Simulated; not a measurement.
# The (111) face of bcc Ba (12-atom slab): surface electronic structure, part 2 of 3

Aim: the bands that angle-resolved photoemission would see on the (111) face of bcc Ba (12-atom slab), and the vacuum level.

DFT, PBEsol, plane-wave PAW, default files, scalar-relativistic.

So far, work function, upper face (eV): step 3 (relaxing the atoms) 2.40.

**4. Layer-resolved bands, DOS and potential**

The main run: bands along the zone's path, each state's share in the top and middle regions, the DOS and the planar potential.

The input, input.yaml:

```yaml
crystal:
  lattice:
    - [7.0894525882, 0.0, 0.0]
    - [3.5447262941, 6.1396460403, 0.0]
    - [0.0, 0.0, 29.918412947]
  atoms:
    - { symbol: Ba, position: [0.0, 0.0, 0.7598421942] }
    - { symbol: Ba, position: [0.3333333333, 0.3333333333, 0.7065245573] }
    - { symbol: Ba, position: [0.6666666667, 0.6666666667, 0.6714164213] }
    - { symbol: Ba, position: [0.0, 0.0, 0.6205518994] }
    - { symbol: Ba, position: [0.3333333333, 0.3333333333, 0.572553737] }
    - { symbol: Ba, position: [0.6666666667, 0.6666666667, 0.524184579] }
    - { symbol: Ba, position: [0.0, 0.0, 0.475815421] }
    - { symbol: Ba, position: [0.3333333333, 0.3333333333, 0.427446263] }
    - { symbol: Ba, position: [0.6666666667, 0.6666666667, 0.3794481006] }
    - { symbol: Ba, position: [0.0, 0.0, 0.3285835787] }
    - { symbol: Ba, position: [0.3333333333, 0.3333333333, 0.2934754427] }
    - { symbol: Ba, position: [0.6666666667, 0.6666666667, 0.2401578058] }
kpoints:
  mp_grid: { grid: [6, 6, 1] }
scf:
  occupations: { method: fermi_dirac, width: 0.05 }
  n_extra_bands: 41
hamiltonian:
  xc: pbesol
  pseudopotentials: { kind: paw }
output:
  forces: true
  write_potential: true
  volumetric_format: []
  dos:
    projected: true
    de: 0.05
    e_range: [-30, 12]
    method: { smearing: { sigma: 0.15, scheme: gaussian } }
  eigenstates:
    kpoints:
      - [-0.33333333, 0.33333333, 0.0]
      - [-0.375, 0.3125, 0.0]
      - [-0.41666667, 0.29166667, 0.0]
      - [-0.45833333, 0.27083333, 0.0]
      - [0.5, 0.25, 0.0]
      - [0.45833333, 0.22916667, 0.0]
      # [... 30 more points ...]
      - [-0.375, 0.25, 0.0]
      - [-0.35416667, 0.29166667, 0.0]
    e_range: [-8.0, 4.0]
    unfold:
      supercell_matrix: [[1, 0, 0], [0, 1, 0], [0, 0, 1]]
      layers:
        axis: 3
        edges: [0.106461, 0.311029, 0.429128, 0.570872, 0.68897, 0.893538]
```

The run is started by

```
$ dft run input.yaml --threads 4 --pin off --max-ram 14336MiB --backend cpu --events-out ev --progress --plain --runs-dir out
```

Numbers of over 12 decimals in the logs are rounded to 6 here.

The log of the run:

```text
[...]
Crystal: 12 atoms, lattice volume = 1302.251 Å³
Basis set: ecut = 420 eV, 25473 PW (Γ), exchange–correlation on 96×96×400 points (8 copies of the dense FFT grid, shifted against one another)
Bands: 101, of which v1, the nominal top of the filled ones, is band 60 counted from 1 (59 counted from 0)
Symmetry: 12 space group operations
[...]
k-points: 7 of 36
[...]
SCF iter   1: F=—  HF=-70348.899875 eV  |F-HF|=—  |Δ(HF+E_count)|=         —  Δρ=1.43e-3  dr2=3.89e-1  ethr=1.77e-3  ⟨swp⟩=12.9  Hψ=5343  notcnv=0  defer=35
[...]
SCF iter   8: F=-70348.892404 eV  HF=-70348.892404 eV  |F-HF|=8.32e-9  |Δ(HF+E_count)|=   4.42e-8  Δρ=5.58e-7  dr2=2.42e-8  ethr=8.33e-11  ⟨swp⟩=25.1  Hψ=6641  notcnv=0
SCF 1 converged in 8 iterations: F = -70348.892404 eV  dr2 = 2.42e-8
[...]
SCF converged after 8 iterations
Free energy (F): -70348.892404 eV
[...]
Internal energy: -70348.756492 eV  (E = F + TS)
E sigma→0 (E₀):  -70348.824448 eV
Entropy (-TS):   -0.135912 eV (-11.326 meV/atom)
Fermi energy:    2.392955 eV
[...]
--- Forces (eV/Å), atoms counted from 1 ---
  atom   1  Ba     0.00000000     0.00000000    -0.00473655
  atom   2  Ba     0.00000000    -0.00000000     0.00272637
  atom   3  Ba    -0.00000000     0.00000000    -0.00122143
  atom   4  Ba     0.00000000     0.00000000     0.00687759
  atom   5  Ba     0.00000000    -0.00000000    -0.22296939
  atom   6  Ba     0.00000000    -0.00000000     0.00302027
  atom   7  Ba    -0.00000000     0.00000000    -0.00302027
  atom   8  Ba     0.00000000     0.00000000     0.22296939
  atom   9  Ba     0.00000000    -0.00000000    -0.00687759
  atom  10  Ba    -0.00000000    -0.00000000     0.00122143
  atom  11  Ba    -0.00000000     0.00000000    -0.00272637
  atom  12  Ba     0.00000000    -0.00000000     0.00473655
  max |Σ_I F_I| component: 9.54e-18 eV/Å
--- Band table (eV; the first three rows and the last of 7) ---
  k-point 0: bands = [... 56 lower, 2.1444, 2.4893, 2.4893, 2.4942, 2.6414, 2.6466, 2.7360, 2.7360, ... 37 higher]
  k-point 1: bands = [... 56 lower, 2.1775, 2.2355, 2.2682, 2.3480, 2.4432, 2.5624, 2.6417, 2.7216, ... 37 higher]
  k-point 2: bands = [... 56 lower, 2.0011, 2.1437, 2.2175, 2.2853, 2.4698, 2.4877, 2.5578, 2.7459, ... 37 higher]
  k-point 6: bands = [... 56 lower, 1.8650, 1.9577, 1.9577, 1.9687, 2.5492, 2.5492, 2.8268, 2.8643, ... 37 higher]
```

Wall time 1.9 min (4 threads of Arm Neoverse V2, shared host); peak memory 4.7 GiB; 7.7 min of CPU time.

Numbers from this step:

```yaml
share_of_occupied_states_in_no_projected_shell: 0.0607 of the occupied states in the window
dos_at_the_fermi_level: 17.48 states/eV/cell
```

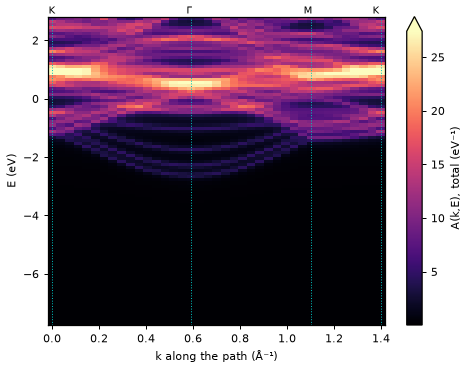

A(k,E), total over k along the path and E. Zero: Fermi level.

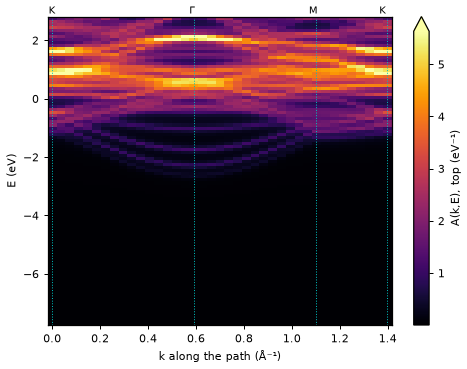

A(k,E), top over k along the path and E. Zero: Fermi level.

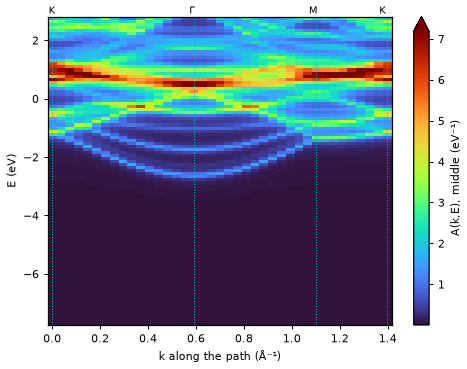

A(k,E), middle over k along the path and E. Zero: Fermi level.

Peaks of A(k,E) at the labelled points: for each region the eleven nearest the zero at most, each over 6 % of that point's highest, and the highest may be left out; weight and spread sum the levels within three half widths or 0.3 eV, so near peaks share levels. Peaks of the spectral function, the first 40 of 98 rows:

```tsv
point	weight on	E (eV)	A (1/eV)	weight near the peak	rms spread of levels (eV)
K	total	-1.14	13.37	6	0.143
K	total	-0.86	14.13	6	0.143
K	total	-0.52	17.43	6	0.058
K	total	-0.46	17.44	6	0.058
K	total	0.16	10.32	3	0.131
K	total	0.66	20.86	16	0.176
K	total	0.92	35.01	18	0.157
K	total	1.62	20.33	6	0.047
K	total	2.12	10.62	4	0.126
K	total	2.46	16.57	8	0.128
K	total	2.66	14.52	7	0.109
K	top	-1.14	1.317	0.851	0.132
K	top	-0.86	2.683	0.851	0.132
K	top	-0.46	3.44	1.135	0.055
K	top	0.16	3.25	1.058	0.132
K	top	0.46	4.054	1.341	0.092
K	top	0.68	3.238	3.232	0.194
K	top	0.9	7.041	2.929	0.134
K	top	1.62	7.123	2.209	0.048
K	top	2.12	2.24	0.782	0.134
K	top	2.48	3.124	1.409	0.117
K	top	2.66	2.535	1.32	0.107
K	middle	-1.14	4.565	1.304	0.105
K	middle	-0.86	1.548	1.304	0.105
K	middle	-0.54	5.21	1.653	0.057
K	middle	0.66	7.113	3.852	0.159
K	middle	0.94	7.514	4.914	0.19
K	middle	1.14	7.387	3.385	0.111
K	middle	1.6	1.546	0.316	0.039
K	middle	2.12	2.26	0.886	0.106
K	middle	2.34	2.744	1.464	0.147
K	middle	2.46	3.268	1.853	0.144
K	middle	2.66	3.646	1.434	0.103
Γ	total	-1.74	4.355	1	0
Γ	total	-1.02	4.67	1	0
Γ	total	-0.46	11.03	5	0.097
Γ	total	-0.26	12.56	5	0.097
Γ	total	0.1	17.03	8	0.113
Γ	total	0.48	26.33	15	0.134
Γ	total	0.6	29.95	15	0.16
```

The DOS has structure finer than the step of the table below, so its rows give means over 2 eV, whole bins alone (the curve runs from -30.0 to 2.52 eV). Peaks (eV: height): total -28.8: 50.6, -14.8: 40.2, -13.9: 107, 0.9: 45.6; Ba 5d* 0.9: 44.2; Ba 6s -0.5: 13.8; Ba 6p -1.0: 0.277; Ba 5p -14.8: 40.0, -13.9: 107.

* holds the states left over by the projection beside any projected weight of its own. The DOS by E, zero at the Fermi level; means over each step; values in states/eV/cell:

```tsv
E (eV)	total	Ba 5d*	Ba 6s	Ba 6p	Ba 5p	Ba 5s
-28	8.64	0	0.113	0	5.6e-4	8.53
-26	0	0	0	0	0	0
-24	0	0	0	0	0	0
-22	0	0	0	0	0	0
-20	0	0	0	0	0	0
-18	0	0	0	0	0	0
-16	0.426	0	0.00182	0	0.424	0
-14	35.6	0	0.219	0	35.3	0
-12	0	0	0	0	0	0
-10	0	0	0	0	0	0
-8	0	0	0	0	0	0
-6	0	0	0	0	0	0
-4	0	0	3.8e-5	0	0	0
-2	3.18	0.134	2.96	0.0858	0	0
0	25.3	19.0	6.16	0.115	0	0
```

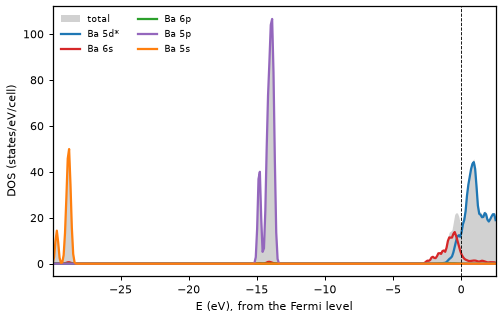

DOS, plotted against E.

Sums over each group's atoms; a table of it gives point samples, which can step over narrow peaks. Table of DOS of the group by E, zero at the Fermi level; 7 of 20 lines; values in states/eV:

```tsv
E (eV)	other layers: Ba 6s	middle: Ba 6s	layer 1: Ba 6s	layer 2: Ba 6s	layer 3: Ba 6s	other layers: Ba 6p	middle: Ba 6p
-20	0	0	0	0	0	0	0
-15	0.0465	8.9e-4	4.6e-4	0.0154	0.00905	0	0
-10	0	0	0	0	0	0	0
-5	0	0	0	0	0	0	0
0	2.71	0.868	0.321	0.464	0.419	0.0324	0.0106
```

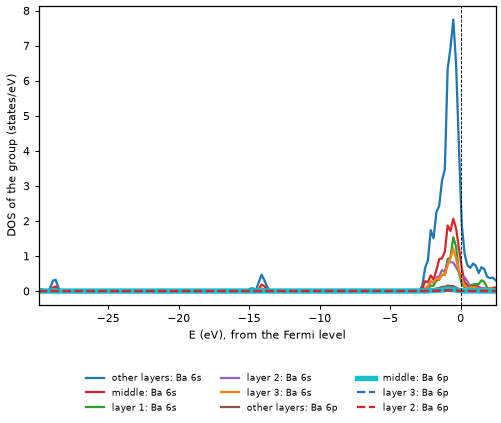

DOS of the group, plotted against E.

Simulated valence spectra by photon energy, shown to 13 eV, since a deeper line would dwarf them at some energies; the 100 % can be that line's tail at the edge; this run's widths, added to any smearing of the DOS itself: Gaussian 0.2 eV, Lorentzian 0.2 eV. The intensity by binding energy, zero at the Fermi level; values in % of the maximum within 13 eV:

```tsv
binding energy (eV)	21.2 eV	40.8 eV	1486.7 eV	9251.7 eV
0	61.4	60.6	57.1	41.7
2	1.83	3.44	9.74	22.6
4	0.216	0.561	1.03	1.57
6	0.0878	0.590	1.17	1.72
8	0.0475	0.919	1.89	2.74
10	0.0298	1.94	4.04	5.82
12	-	7.39	15.8	22.6
```

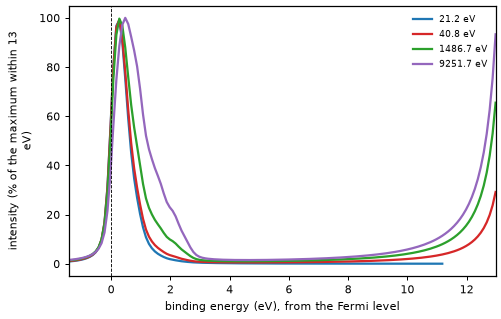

Intensity against binding energy.

Maxima picked by a test of local sharpness, so broad peaks and shoulders can be missing; peaks within 0.45 eV of a curve's cut are left out. Valence peaks, by row:

```tsv
photon energy (eV)	binding energy (eV)	height (% of the maximum within 13 eV)	main shell	its share (%)
21.2	0.25	100	Ba 5d*	98.95
40.8	28.85	26.38	Ba 5s	98.38
40.8	14.8	573.1	Ba 5p	99.98
40.8	14	920.1	Ba 5p	99.97
40.8	0.25	100	Ba 5d*	94.16
1487	28.8	969.7	Ba 5s	99.84
1487	14.8	733.7	Ba 5p	99.93
1487	13.95	2146	Ba 5p	99.93
1487	0.3	100	Ba 5d*	73
9252	28.8	2622	Ba 5s	99.86
9252	14.8	1009	Ba 5p	99.87
9252	13.95	3059	Ba 5p	99.87
9252	0.45	100	Ba 6s	82.77
```

From the Fermi level. Table of planar mean, electrostatic potential by z:

```tsv
z (Å)	planar mean, electrostatic potential (eV)
0.0	2.40
2.5	2.40
5.0	2.15
7.5	-2.67
10.0	-3.19
12.5	-2.83
15.0	-2.84
17.5	-2.82
20.0	-3.35
22.5	-2.68
25.0	2.18
27.5	2.40
```

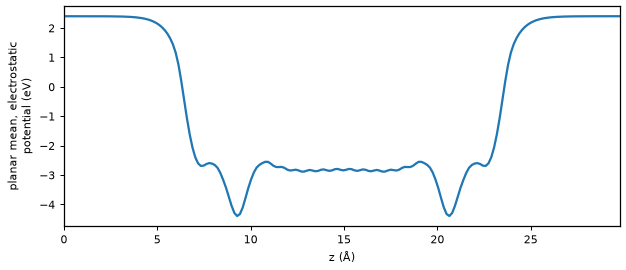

Planar mean, electrostatic potential, plotted against z.

Window up to 2.5 eV. Shell moments, by row:

```tsv
element	shell	occupied states an atom	centre of occupied part (eV)	rms width of occupied part (eV)	centre up to the window's top (eV)	rms width up to the window's top (eV)
Ba	5s	1.975	-28.96	0.3536	-28.96	0.3536
Ba	6s	1.43	-1.729	4.179	-1.31	3.969
Ba	5p	5.961	-14.12	0.3729	-14.12	0.3729
Ba	6p	0.03028	-1.027	0.5508	-0.7402	0.8917
Ba	5d*	0.6073	-0.3608	0.2952	1.061	0.8157
```

The spectra weight each projected shell by its atomic cross section (Dirac–Hartree–Slater) and angular factor, for linear light with the analyser at 30° from the polarisation. Broadening, on top of any smearing of the DOS itself: a Gaussian of 0.2 eV and a Lorentzian of 0.2 eV plus 0 times the binding energy (full widths), Fermi edge at 300 K. Each atom is damped by exp[−depth/(λ cos θ)], θ = 0° from the normal, λ from the universal curve. Curves are cut 10 eV under the photon energy, above any shell that the free atom's threshold puts out of reach, or at the lower edge of the window: 11.2 eV at 21.2 eV, 30 eV at 40.8 eV, 30 eV at 1486.7 eV and 30 eV at 9251.7 eV. A star in tables and legends marks shells that hold the states left over by the projection (6.1 % of the filled ones), a stand-in for orbitals that the files don't project on. Dipole terms alone, which is rough above 3 keV; no background, satellites or final-state effects.

How the area divides among the shells (%):

```tsv
shell	21.2 eV	40.8 eV	1486.7 eV	9251.7 eV
Ba 5s	0.0	2.0	25.4	39.3
Ba 6s	2.3	1.0	1.7	2.7
Ba 5p	0.0	90.1	70.7	57.6
Ba 5d*	97.5	6.9	2.2	0.3
```

Regions along c: top from 20.6 to 26.7 Å, middle from 12.8 to 17.1 Å.

States with weight above 0.08 nearest the zero at K of the zone, within the window kept, -2.6 to 2.8 eV (levels that the program groups as degenerate share a row):

```tsv
E (eV)	weight, total	weight, top	weight, middle
-0.55	2.00	0.28	0.86
-0.53	1.00	0.26	0.24
-0.43	2.00	0.47	0.23
-0.42	1.00	0.12	0.33
0.16	2.00	0.69	0.06
0.43	1.00	0.37	0.10
0.47	1.00	0.40	0.04
0.55	2.00	0.21	0.60
0.66	2.00	0.26	0.97
0.68	1.00	0.09	0.37
```

States with weight above 0.08 nearest the zero at Γ of the zone, within the window kept, -2.6 to 2.8 eV (levels that the program groups as degenerate share a row):

```tsv
E (eV)	weight, total	weight, top	weight, middle
-0.47	2.00	0.15	0.73
-0.34	1.00	0.23	0.18
-0.25	2.00	0.38	0.12
0.10	2.00	0.43	0.59
0.10	1.00	0.23	0.10
0.25	1.00	0.09	0.34
0.25	1.00	0.11	0.48
0.34	2.00	0.36	0.16
0.39	1.00	0.17	0.17
0.44	2.00	0.37	0.41
```

The largest force component on a free atom is 0.007 eV/Å, so the atoms are at rest for these settings too. At the Fermi level the DOS is 17.48 states/eV a cell.

**5. With spin–orbit coupling**

This step: DFT, PBEsol, plane-wave PAW, default files, with spin-orbit coupling.

Spin–orbit coupling splits and shifts levels of heavy atoms, so the bands are solved again with spinors.

The input, input.yaml:

```yaml
crystal:
  lattice:
    - [7.0894525882, 0.0, 0.0]
    - [3.5447262941, 6.1396460403, 0.0]
    - [0.0, 0.0, 29.918412947]
  atoms:
    - { symbol: Ba, position: [0.0, 0.0, 0.7598421942] }
    - { symbol: Ba, position: [0.3333333333, 0.3333333333, 0.7065245573] }
    - { symbol: Ba, position: [0.6666666667, 0.6666666667, 0.6714164213] }
    - { symbol: Ba, position: [0.0, 0.0, 0.6205518994] }
    - { symbol: Ba, position: [0.3333333333, 0.3333333333, 0.572553737] }
    - { symbol: Ba, position: [0.6666666667, 0.6666666667, 0.524184579] }
    - { symbol: Ba, position: [0.0, 0.0, 0.475815421] }
    - { symbol: Ba, position: [0.3333333333, 0.3333333333, 0.427446263] }
    - { symbol: Ba, position: [0.6666666667, 0.6666666667, 0.3794481006] }
    - { symbol: Ba, position: [0.0, 0.0, 0.3285835787] }
    - { symbol: Ba, position: [0.3333333333, 0.3333333333, 0.2934754427] }
    - { symbol: Ba, position: [0.6666666667, 0.6666666667, 0.2401578058] }
kpoints:
  mp_grid: { grid: [6, 6, 1] }
  band_path:
    path:
      - [0.6666666666667, 0.3333333333333, 0.0]
      - [0.0, 0.0, 0.0]
      - [0.5, 0.0, 0.0]
      - [0.6666666666667, 0.3333333333333, 0.0]
    npoints: 20
scf:
  occupations: { method: fermi_dirac, width: 0.05 }
  n_extra_bands: 82
hamiltonian:
  xc: pbesol
  pseudopotentials: { kind: paw_fr }
output:
  forces: true
  write_potential: true
  volumetric_format: []
  fatbands: true
magnetization:
  noncollinear: true
  spin_orbit: true
```

The log of the run:

```text
scf.n_extra_bands = 82 over 120 filled bands (N_el = 120.0): the run solves 202 bands
Engine: dft, aarch64-unknown-linux-gnu
Pseudopotentials: kind: paw_fr
Pseudopotential: Ba, paw_fr, valence charge 10, recommended cutoff 420 eV (normal), Ba.paw#standard-fr
Functional definition: PBEsol
  exchange = pbesol_x
  correlation = pbesol_c
non-collinear run that drives no moment, with spin-orbit: no starting moment large enough to seed its density (crystal.atoms[].spin), no starting occupations that ask for one, no magnetisation constraint and no magnetic field, so the semilocal B_xc is pinned to zero
Crystal: 12 atoms, lattice volume = 1302.251 Å³
Basis set: ecut = 420 eV, 25473 PW (Γ), exchange–correlation on 96×96×400 points (8 copies of the dense FFT grid, shifted against one another)
Bands: 202, of which v1, the nominal top of the filled ones, is band 120 counted from 1 (119 counted from 0)
Symmetry: 12 space group operations + 12 with time reversal
Magnetic group: BNS 164.86 (UNI 1316), of the structure as read, at distance tolerance 1.1e-4 Å
k-points: 7 of 36
Projection manifold: j_resolved (fully-relativistic pseudo-atomic orbitals)
Non-local potential: Ba, projectors of the file, l = 0: 3, l = 1: 4, l = 2: 4, l = 3: 4
PAW form: soft (Blöchl's): semilocal exchange-correlation on the pseudo side does not see the compensation charge
PAW frozen core: Ba, regenerated for the run's functional, and the local potential with it (the file was generated under x = pbe(κ = 0.804, μ = 0.219515), c = pbe(β = 0.066725))
PAW one-centre angular grid: Ba, 194 points (default); XC on 64 Gauss nodes
Initial density: superposition of atomic densities (neutral atoms: chi_scale 0, normalization atom)
Initial wavefunctions: pseudopotential atomic-orbital guess
Functional: x = pbesol(κ = 0.804, μ = 0.123457), c = pbesol(β = 0.046)
SCF iter   1: F=—  HF=-70407.698693 eV  |F-HF|=—  |Δ(HF+E_count)|=         —  Δρ=7.69e-3  dr2=3.23e1  dr2_m=0.00e0 (ungated)  ethr=3.10e-3  |M|=0.00e0 ∫|m|=0.00e0 μB  |m|>n=0.0e0 m-floor=0.0e0 τ_xc=0.0e0  β_m=1.00  ⟨swp⟩=11.0  Hψ=4888  notcnv=0  defer=248
preconditioner: auto → LDOS  [metal: Δε(μ)=0.004 eV  Ē_g=2.457 eV  σ=0.050 eV  W_gap=0.02  n_scr=136 (ndim 8)  ℏωp=5.0 eV  f_vac=0.342  D(μ)=12.45/eV (n_scr^D=54)  β→1.0]
spin=Noncollinear: LDOS preconditioning applied to the charge; magnetization (m_x, m_y, m_z) channels mix plain (no charge-response kernel on spin).
SCF iter   2: F=—  HF=-70408.150889 eV  |F-HF|=—  |Δ(HF+E_count)|=   4.52e-1  Δρ=1.20e-2  dr2=1.45e2  dr2_m=0.00e0 (ungated)  ethr=3.10e-3  |M|=0.00e0 ∫|m|=0.00e0 μB  |m|>n=0.0e0 m-floor=0.0e0 τ_xc=0.0e0  β_m=0.56  ⟨swp⟩=9.4  Hψ=2218  notcnv=0  defer=226  recentre
SCF iter   3: F=—  HF=-70405.665003 eV  |F-HF|=—  |Δ(HF+E_count)|=    2.49e0  Δρ=3.94e-3  dr2=1.13e1  dr2_m=0.00e0 (ungated)  ethr=3.10e-3  |M|=0.00e0 ∫|m|=0.00e0 μB  |m|>n=0.0e0 m-floor=0.0e0 τ_xc=0.0e0  β_m=0.84  ⟨swp⟩=6.3  Hψ=2039  notcnv=0  defer=204
SCF iter   4: F=—  HF=-70404.888919 eV  |F-HF|=—  |Δ(HF+E_count)|=   7.76e-1  Δρ=7.84e-4  dr2=3.86e-2  dr2_m=0.00e0 (ungated)  ethr=3.10e-3  |M|=0.00e0 ∫|m|=0.00e0 μB  |m|>n=0.0e0 m-floor=0.0e0 τ_xc=0.0e0  β_m=0.92  ⟨swp⟩=5.0  Hψ=1412  notcnv=0  defer=210
SCF iter   5: F=—  HF=-70404.892354 eV  |F-HF|=—  |Δ(HF+E_count)|=   3.43e-3  Δρ=5.03e-4  dr2=8.39e-2  dr2_m=0.00e0 (ungated)  ethr=3.22e-5  |M|=0.00e0 ∫|m|=0.00e0 μB  |m|>n=0.0e0 m-floor=0.0e0 τ_xc=0.0e0  β_m=0.92  ⟨swp⟩=3.6  Hψ=1360  notcnv=0  defer=214
SCF iter   6: F=—  HF=-70404.888320 eV  |F-HF|=—  |Δ(HF+E_count)|=   4.03e-3  Δρ=1.44e-4  dr2=1.11e-3  dr2_m=0.00e0 (ungated)  ethr=3.22e-5  |M|=0.00e0 ∫|m|=0.00e0 μB  |m|>n=0.0e0 m-floor=0.0e0 τ_xc=0.0e0  β_m=0.87  ⟨swp⟩=1.9  Hψ=869  notcnv=0  defer=214
SCF iter   7: F=—  HF=-70404.888243 eV  |F-HF|=—  |Δ(HF+E_count)|=   7.76e-5  Δρ=3.67e-5  dr2=7.06e-5  dr2_m=0.00e0 (ungated)  ethr=9.24e-7  |M|=0.00e0 ∫|m|=0.00e0 μB  |m|>n=0.0e0 m-floor=0.0e0 τ_xc=0.0e0  β_m=0.90  ⟨swp⟩=3.1  Hψ=1031  notcnv=0  defer=212
SCF iter   8: F=—  HF=-70404.888269 eV  |F-HF|=—  |Δ(HF+E_count)|=   2.64e-5  Δρ=1.34e-5  dr2=1.41e-5  dr2_m=0.00e0 (ungated)  ethr=5.88e-8  |M|=0.00e0 ∫|m|=0.00e0 μB  |m|>n=0.0e0 m-floor=0.0e0 τ_xc=0.0e0  β_m=0.91  ⟨swp⟩=2.9  Hψ=868  notcnv=0  defer=206
SCF iter   9: F=—  HF=-70404.888267 eV  |F-HF|=—  |Δ(HF+E_count)|=   2.03e-6  Δρ=4.64e-6  dr2=9.79e-6  dr2_m=0.00e0 (ungated)  ethr=1.17e-8  |M|=0.00e0 ∫|m|=0.00e0 μB  |m|>n=0.0e0 m-floor=0.0e0 τ_xc=0.0e0  β_m=0.94  ⟨swp⟩=2.0  Hψ=692  notcnv=0  defer=206
SCF iter  10: F=—  HF=-70404.888267 eV  |F-HF|=—  |Δ(HF+E_count)|=   3.31e-7  Δρ=1.60e-6  dr2=5.92e-7  dr2_m=0.00e0 (ungated)  ethr=8.16e-9  |M|=0.00e0 ∫|m|=0.00e0 μB  |m|>n=0.0e0 m-floor=0.0e0 τ_xc=0.0e0  β_m=0.90  ⟨swp⟩=1.4  Hψ=618  notcnv=0  defer=206
SCF iter  11: F=-70404.888267 eV  HF=-70404.888267 eV  |F-HF|=1.62e-8  |Δ(HF+E_count)|=   7.28e-9  Δρ=3.90e-7  dr2=2.20e-8  dr2_m=0.00e0 (ungated)  ethr=8.33e-11  |M|=0.00e0 ∫|m|=0.00e0 μB  |m|>n=0.0e0 m-floor=0.0e0 τ_xc=0.0e0  ⟨swp⟩=29.7  Hψ=7013  notcnv=0
SCF 1 converged in 11 iterations: F = -70404.888267 eV  dr2 = 2.20e-8
[...]
NSCF: frozen V_eff on 61 k-points
```

It took 44 min on 4 threads; peak memory 12 GiB.

The run was cut off at the time limit after its SCF cycle had converged; no result of it is taken.

(Continued in part 3 of 3.)

[Logs are printed without paths, hosts, clocks, repeated set-up lines and the standing remarks that a program may print on its own settings, such as how far it seeks lower states.]

[Hosts, paths, dates, database ids (printed as entryN), source tags and the programs' standing remarks are cut or masked in the printed files.]

[Maps of the electrostatic potential energy from the program leave out the sawtooth potential of an applied field or a dipole correction, so their vacuum need not be flat; work functions include it.]
